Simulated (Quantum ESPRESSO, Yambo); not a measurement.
A series of runs on V2O5 (Pmmn).

It takes space group Pmmn (No. 59, orthorhombic). The conventional cell has a = 3.564 Å, b = 11.512 Å, c = 4.368 Å, α = 90.00°, β = 90.00°, γ = 90.00°. Nearest to V lie 5 O at 1.58 to 2.02 Å. Nearest to O lie 1 V at 1.58 Å. Nearest to O lie 3 V at 1.88 to 2.02 Å. Nearest to O lie 2 V at 1.78 Å. Farther neighbours and most contacts between anions are not listed.

```cif
data_structure
_symmetry_space_group_name_H-M 'P 1'
_symmetry_Int_Tables_number 1
_cell_length_a 3.5640
_cell_length_b 11.5120
_cell_length_c 4.3680
_cell_angle_alpha 90.000
_cell_angle_beta 90.000
_cell_angle_gamma 90.000
_cell_volume 179.21
loop_
_atom_site_label
_atom_site_type_symbol
_atom_site_fract_x
_atom_site_fract_y
_atom_site_fract_z
_atom_site_occupancy
V1 V 0.00000 0.85118 0.10830 1
V2 V 0.00000 0.14882 0.10830 1
V3 V 0.50000 0.35118 0.89170 1
V4 V 0.50000 0.64882 0.89170 1
O5 O 0.00000 0.85430 0.46900 1
O6 O 0.00000 0.14570 0.46900 1
O7 O 0.50000 0.35430 0.53100 1
O8 O 0.50000 0.64570 0.53100 1
O9 O 0.00000 0.68110 0.99700 1
O10 O 0.00000 0.31890 0.99700 1
O11 O 0.50000 0.18110 0.00300 1
O12 O 0.50000 0.81890 0.00300 1
O13 O 0.00000 0.00000 0.99900 1
O14 O 0.50000 0.50000 0.00100 1
```

The cell and positions come from the Crystallography Open Database and are kept as given unless a step says otherwise.

G0W0 on LDA (4×1×4 mesh, Godby-Needs plasmon pole) with the screening cutoff raised and the other setting held. Program: Yambo 5.3.0.

| run | 1000 × cutoff^(−3/2) (eV^(−3/2)) | G0W0 gap (eV) |
| --- | --- | --- |
| 143 bands, screening to 122.5 eV | 0.7376 | 3.634 |
| 143 bands, screening to 47.6 eV | 3.045 | 3.839 |
| 143 bands, screening to 27.2 eV | 7.049 | 4.665 |

Question: Fit the values against 1000 × cutoff^(−3/2) by a straight line and predict the withheld run, 143 bands, screening to 95.2 eV (1000 × cutoff^(−3/2) = 1.077). How good is the prediction?

Least squares: the means are x = 3.611 and y = 4.046 eV; Σ(x − x̄)(y − ȳ) = 3.43 and Σ(x − x̄)² = 20.4, so the slope is 0.1681.

G0W0: 3.439 +0.1681 x eV, with an r.m.s. residual of 0.080 eV. It predicts 3.620 eV; the run gave 3.637 eV, a miss of +0.017 eV, 2 % of the range of the series. The miss is well under the scatter of the fit, which is partly luck.

With all rows in place the slope between neighbours lies between +0.007708 and +0.2064, so the series is no line and its intercept is not to be trusted; the two rows nearest to it give 3.629 eV.

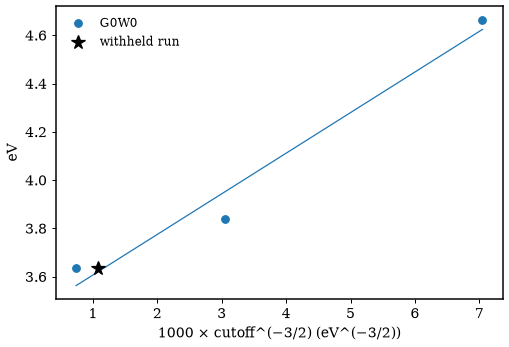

The fit and the withheld run.

Bands and cutoff are coupled, so one setting never gives the basis limit.

Limits: not at the basis limit; no spin polarisation; coarse k mesh.

Measured cost of this study's runs, whether or not they are used above (LDA, V2O5, 14 atoms, cutoff 76 Ry), on shared hosts:

| program | run | k-mesh | bands | hardware | wall time |
| --- | --- | --- | --- | --- | --- |
| Quantum ESPRESSO's pw.x | SCF | 6×2×6 | – | 8 MPI ranks of AMD EPYC 7R43 (Zen 3) | 2.8 min |
| Quantum ESPRESSO's pw.x | states at fixed density | 4×1×4 | 403 | 8 MPI ranks of AMD EPYC 7R43 (Zen 3) | 1.8 min |

Each time is that of one step. Some steps read the files of earlier runs, which need not all be listed here.

[Paths, hosts, dates, memory and timing lines, banners, echoed tables and standing remarks are left out of the program output.]

[Logs are printed without paths, hosts, clocks, repeated set-up lines and the standing remarks that a program may print on its own settings, such as how far it seeks lower states.]

[Runs of the session that timed out or met a known fault of the program may be left out.]

[Hosts, paths, dates, database ids (printed as entryN), source tags and the programs' standing remarks are cut or masked in the printed files.]

[This study's Quantum ESPRESSO runs used version 7.5.]
